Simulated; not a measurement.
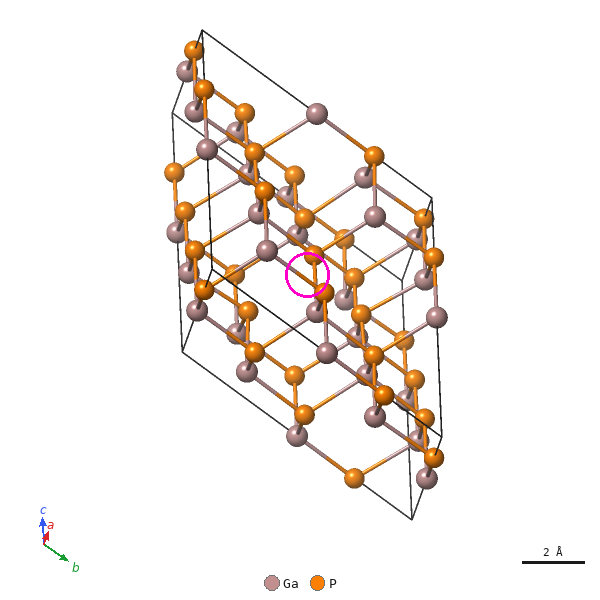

We look at a ball-and-stick model of the crystal from a general direction. The wireframe shows the supercell. The host is GaP, in a cell of 32 sites, and the cell carries a charge of -1. A ring marks the defect's site.

**Where does the cell differ from the host, and how?**

A gallium vacancy. Around the empty site lie four P at about 2.2 Å.

The numbers come from an electronic-structure code, DFT PBE, scalar-relativistic, plane waves, PAW, using E_cut = 420 eV, a 1×1×1 grid in reciprocal space, Gaussian smearing of 0.01 eV, collinear spins.

**Does the calculation give a net moment?**

Yes, 2.0 μB in the cell.

The atoms were relaxed in the host's cell with DFT PBE, scalar-relativistic, plane waves, PAW.

Time and hardware: the PBE relaxation behind this (31 atoms in its input) needed 18 s (wall time) on 4 threads of virtual AMD Turin (Zen 5), with a peak memory of 1 GiB. The machine was shared, and the program was a development build.
